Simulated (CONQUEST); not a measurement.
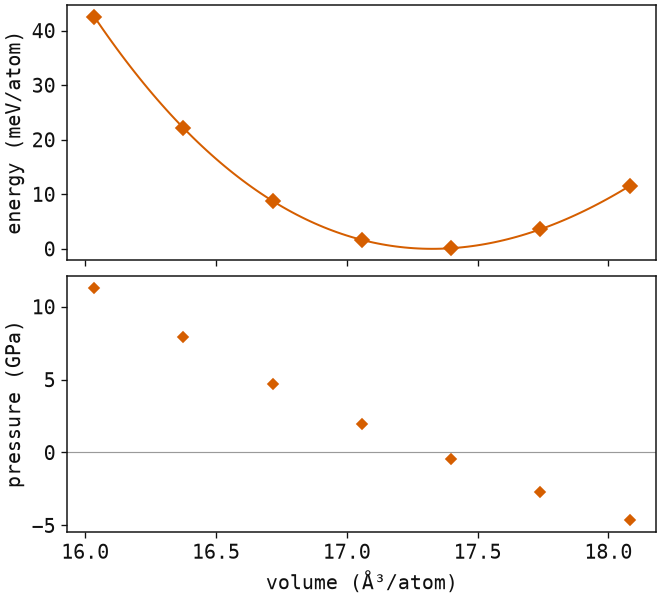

**Figure.** Energy and pressure against volume for TiSe, space group P6_3/mmc (No. 194).

A third-order Birch–Murnaghan fit gives V0 = 17.33 Å³/atom, B0 = 122 GPa and B′ = 4.7. The energy is 42.56 meV/atom at volume 16.03 Å³/atom and 11.54 meV/atom at 18.08 Å³/atom; the lowest computed point is at volume 17.40 Å³/atom (0.15 meV/atom), and no other minimum shows. The pressure falls from 11.29 GPa at volume 16.03 Å³/atom to −4.65 GPa at 18.08 Å³/atom, and changes sign near 17.34 Å³/atom.

Computed with CONQUEST 1.3: DFT in numerical atomic orbitals with pseudopotentials, no spin polarisation; energies at scaled volumes of the given cell, shape and fractions fixed, counted from the fit's minimum, third-order Birch-Murnaghan fit. Level: PBEsol.

k mesh 8×5×5; occupations Fermi–Dirac; smearing width 0.05 eV; potentials PseudoDojo NC PBEsol; program settings basis DZP, grid points 40,72,72.

Cell as given: a = 3.559 Å, b = 6.164 Å, c = 6.220 Å, α = 90.00°, β = 90.00°, γ = 90.00°; 8 atoms.

Note: shape and atomic fractions are frozen while scaling, which makes layered, chain and framework solids too stiff.

The PBEsol equation of state behind this needed 26 min of wall time on one thread of AMD EPYC 7R43 (Zen 3). The host was shared with other jobs, which can slow a run.
